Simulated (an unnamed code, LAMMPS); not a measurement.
**What do other settings change for glassy 76SiO2-9BaO-7SrO-4Li2O-4ZrO2 (mol %) (128 atoms)?**

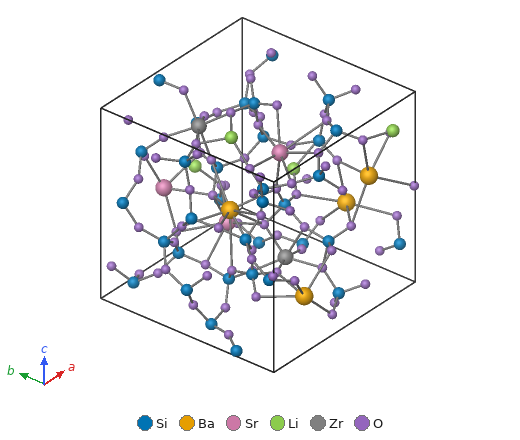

The cell (silicon blue, barium orange, strontium pink, lithium green, zirconium grey, oxygen purple). Bonds to atoms that aren't drawn are left out. Some periodic images of atoms are drawn too.

Density of this cell: 2.93 g/cm³. The cell holds 128 atoms: 34 Si, 4 Ba, 3 Sr, 4 Li, 2 Zr and 81 O. Cell: a = 12.289 Å, b = 12.289 Å, c = 12.289 Å, α = 90.0°, β = 90.0°, γ = 90.0°. 128 atoms (34 Si, 4 Ba, 3 Sr, 4 Li, 2 Zr, 81 O) placed at random at 2.87 g/cm³, melted at 4000 K for 10 ps at fixed volume with the Morse and Coulomb pair potential with partial charges (Pedone, Malavasi, Menziani, Cormack and Segre, J. Phys. Chem. B 110, 11780 (2006)). Quenched from 4000 K to 300 K at 300 K/ps and fixed volume, held 10 ps at zero pressure, then minimised at fixed cell.

Geometry: as in the input.

Reference run: Kohn-Sham DFT, PBE, PAW (set soft_2), plane waves (unnamed code), cutoff 420 eV, Γ point, fixed occupations.

| Property | Result |
| --- | --- |
| r.m.s. force component | 0.9465 eV/Å |
| pressure | 4.523 GPa |
| gap (highest filled to lowest empty level) | 2.813 eV |
| SCF cycles | 9 |
| time | 16 s on 8 threads of Intel Xeon Platinum 8559C (Emerald Rapids), shared host |

**Question.** The same geometry is run again with each of these changes. How far do the results move, and how long does each run take?
- cutoff 300 eV
- cutoff 250 eV
- functional r2SCAN (500 eV)
- support functions low
- functional revPBE
- dispersion D3(BJ)+ATM

Each row is set against the plane-wave reference (Kohn-Sham DFT, PBE, PAW (set soft_2), plane waves; r.m.s. force component 0.946 eV/Å). Energies are set beside the reference only for runs with its functional, potentials and electron count. The program adds a Pulay correction for the finite basis to its stress, so pressure follows the cutoff otherwise than in a code without one. Times are for 8 threads of Intel Xeon Platinum 8559C (Emerald Rapids), shared host. The reference's time includes grids, which some other runs skip.

| run | Δ force, r.m.s. (meV/Å) | share of r.m.s. force (%) | Δ energy (meV/atom) | Δ pressure (GPa) | Δ gap (eV) | cycles | time | host memory (GiB) |
| --- | --- | --- | --- | --- | --- | --- | --- | --- |
| reference | - | - | - | - | - | 9 | 16 s | 3.0 |
| cutoff 300 eV | 18.4 | 1.94 | 282 | -0.0219 | -0.0243 | 10 | 9.7 s | 2.0 |
| cutoff 250 eV | 150 | 15.8 | 1142 | 1.50 | -0.0958 | 11 | 8 s | 1.6 |
| functional r2SCAN (500 eV) | 146 | 15.5 | - | -4.14 | 0.471 | 10 | 26 s | 5.6 |
| support functions low | 0.727 | 0.0768 | -4.77 | 0.0046 | -9.0e-4 | 14 | 85 s | 4.6 |
| functional revPBE | 47.4 | 5.01 | - | 2.28 | 0.149 | 10 | 11 s | 3.1 |
| dispersion D3(BJ)+ATM | 7.29 | 0.771 | - | -1.55 | 0 | 9 | 11 s | 3.1 |

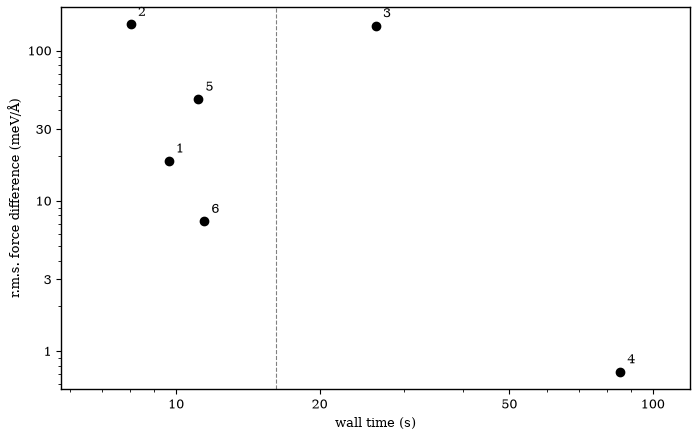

Force difference from the reference against wall time; the dashed line marks the reference's time. Points: 1 cutoff 300 eV; 2 cutoff 250 eV; 3 functional r2SCAN (500 eV); 4 support functions low; 5 functional revPBE; 6 dispersion D3(BJ)+ATM.

Among the changes of functional, dispersion, potentials or spin set against this reference, functional r2SCAN (500 eV) moves the forces most, by 146 meV/Å r.m.s. (15 %). Among numerical settings the force difference runs from 0.73 meV/Å (support functions low) to 150 meV/Å (cutoff 250 eV). At 128 atoms the run with support functions low takes roughly 5.3 times the time of plane waves (whose run also made extra analyses, so the like-for-like ratio is larger), in 14 SCF cycles against 9. Differences between support functions and plane waves include what basis error the plane-wave run still has. 

[Hosts, paths, dates, database ids (printed as entryN), source tags and the programs' standing remarks are cut or masked in the printed files.]
